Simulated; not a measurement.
# Formation energy of Fe_B in BP

Fe on a B site (Fe_B) in BP (F4̄3m), in a supercell of 54 atoms, by r²SCAN. Formation energies are given with chemical potentials of the pure elements. For B that is the B-rich limit. Other conditions shift all charge states alike, by an amount that depends on the compounds of Fe too. Each straight piece belongs to one charge state, whose charge is the slope; dots mark the transition levels.

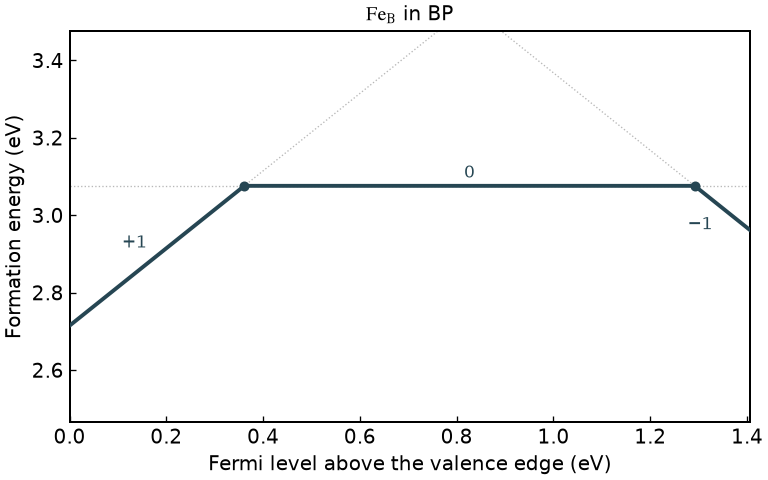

From the valence edge to the conduction edge the lowest charge state goes +1 → 0 → −1. The transition levels are ε(+1/0) = 0.36 eV and ε(0/−1) = 1.29 eV above the valence edge. ε(0/−1) lies so close to a band edge that a cell of 54 atoms can't tell it from a shallow level.

Charge states from +1 to −1 were run. Charged states carry corrections for the periodic images and the potential's zero, of up to 0.39 eV. The gap is 1.41 eV in r²SCAN, as a rule still less than the measured one. The chemical potential of Fe is that of the pure element; where a compound with the host's elements holds it more firmly, the true limit is lower, which raises all these energies alike and leaves the levels alone.

Values given without a source come from calculations.

Wall times in the study that this comes from, which may hold more runs than are used here, all on 4 threads of Arm Neoverse N1, shared host:

| run | level | formula | atoms | charge | k-mesh | cutoff | runs | wall time |
| --- | --- | --- | --- | --- | --- | --- | --- | --- |
| relaxation of atoms | r2SCAN | FeB26P27 | 54 | -1 | 2×2×2 | 500 eV | 1 | 6.3 min |
| relaxation of atoms | r2SCAN, spin-polarised | FeB26P27 | 54 | -1 | 2×2×2 | 500 eV | 2 | 13 to 19 min each |
| relaxation of atoms | r2SCAN, spin-polarised | FeB26P27 | 54 | 0 | 2×2×2 | 500 eV | 3 | 9.9 to 18 min each |
| relaxation of atoms | r2SCAN | FeB26P27 | 54 | +1 | 2×2×2 | 500 eV | 1 | 5.6 min |
| relaxation of atoms | r2SCAN, spin-polarised | FeB26P27 | 54 | +1 | 2×2×2 | 500 eV | 2 | 13 to 19 min each |
| relaxation of atoms | r2SCAN | BP | 2 | 0 | 6×6×6 | 500 eV | 1 | 2.2 s |
| SCF, from a saved state | r2SCAN | FeB26P27 | 54 | -1 | 2×2×2 | 500 eV | 1 | 63 s |
| SCF, from a saved state | r2SCAN, spin-polarised | FeB26P27 | 54 | 0 | 2×2×2 | 500 eV | 6 | 3.6 to 4.4 min each |
| SCF and fields at the nuclei, from a saved state | r2SCAN, spin-polarised | FeB26P27 | 54 | -1 | 2×2×2 | 500 eV | 2 | 98 s to 1.8 min each |
| SCF and fields at the nuclei, from a saved state | r2SCAN, spin-polarised | FeB26P27 | 54 | 0 | 2×2×2 | 500 eV | 3 | 95 s to 1.9 min each |
| SCF, from a saved state | r2SCAN | FeB26P27 | 54 | +1 | 2×2×2 | 500 eV | 1 | 43 s |
| SCF and fields at the nuclei, from a saved state | r2SCAN, spin-polarised | FeB26P27 | 54 | +1 | 2×2×2 | 500 eV | 2 | 97 s to 1.8 min each |
| SCF and bands | r2SCAN | BP | 2 | 0 | 6×6×6 | 500 eV | 1 | 3.1 s |
| place-levels (post-processing) | r2SCAN | FeB26P27 | 54 | 0 | – | – | 1 | 1.4 s |

Each time is that of one step. Some steps read the files of earlier runs, which need not all be listed here.
